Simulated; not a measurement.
# How the valence spectrum of Na₂S changes with photon energy

Na₂S, cubic, space group Fm3̄m (No. 225); a = 6.547 Å. Computed with PBE (a plane-wave cutoff of 1440 eV and 8 × 8 × 8 k-points); the density of states was taken on 12 × 12 × 12 k-points. Each shell's density of states is weighted with its atomic cross section and its angular factor (unpolarised light, analyser at 90°) and broadened (Gaussian of 0.6 eV, Lorentzian of 0.2 eV growing by 0.03 eV per eV of depth).

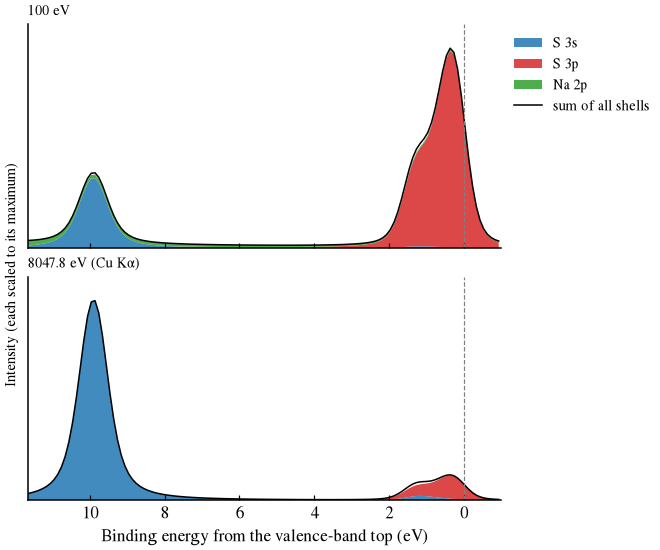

At 100 eV the plotted intensity is mostly S 3p (70 %) with S 3s (22 %). At 8047.8 eV the plotted intensity is mainly S 3s (87 %) with S 3p (12 %). The share of S 3s grows the most on going to the higher photon energy. Between 100 and 8047.8 eV the cross section per electron falls by a factor of 150000 for S 3p and of 7800 for S 3s. Another strong line lies outside the plot: Na 2p at 22.3 eV (with 100 eV photons). With the lifetime broadening chosen here, its tail reaches into the plot and counts in the shares.

Measured spectra hold satellites and a background too, and their peaks are shifted by self-energy effects.

Run time: 25 s on 2 threads of Arm Neoverse V2, shared host (SCF, bands and DOS, PBE, Na2S, 3 atoms, k-mesh 8×8×8, cutoff 1440 eV, dense mesh 12×12×12).
